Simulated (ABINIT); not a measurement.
# Infrared lines of CsI

CsI, cubic, space group Pm3̄m (No. 221), with a = 4.401 Å. Zone-centre modes computed with LDA in ABINIT (a plane-wave cutoff of 844 eV and 6 × 6 × 6 k-points), at the computed lattice constants. Each line is drawn with a width of 4 cm⁻¹, chosen for the plot; the lines are those of transverse modes, and the longitudinal ones of polar modes lie higher.

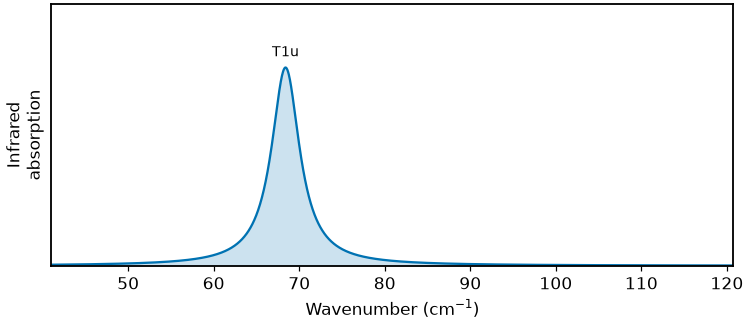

With two atoms in the primitive cell there are 3 optical modes. The two transverse ones lie at 68.4 cm⁻¹; the longitudinal one is lifted by its electric field. The vibrations raise the dielectric constant from 3.70 (electrons alone) to 6.99. By the Lyddane–Sachs–Teller relation the longitudinal partner of the single infrared mode then lies at 94 cm⁻¹.

Measured cost of this study's runs, whether or not they are used above (ABINIT, LDA, CsI, 2 atoms, k-mesh 6×6×6, cutoff 31 Ha), on shared hosts:

| run | hardware | wall time |
| --- | --- | --- |
| single point | 2 MPI ranks of Arm Neoverse V2 | 11 s |
| zone-centre linear response | 2 MPI ranks of Arm Neoverse V2 | 6.3 min |
| zone-centre analysis | 1 thread of Arm Neoverse V2 | 0.55 s |

Each time is that of one step. Some steps read the files of earlier runs, which need not all be listed here.
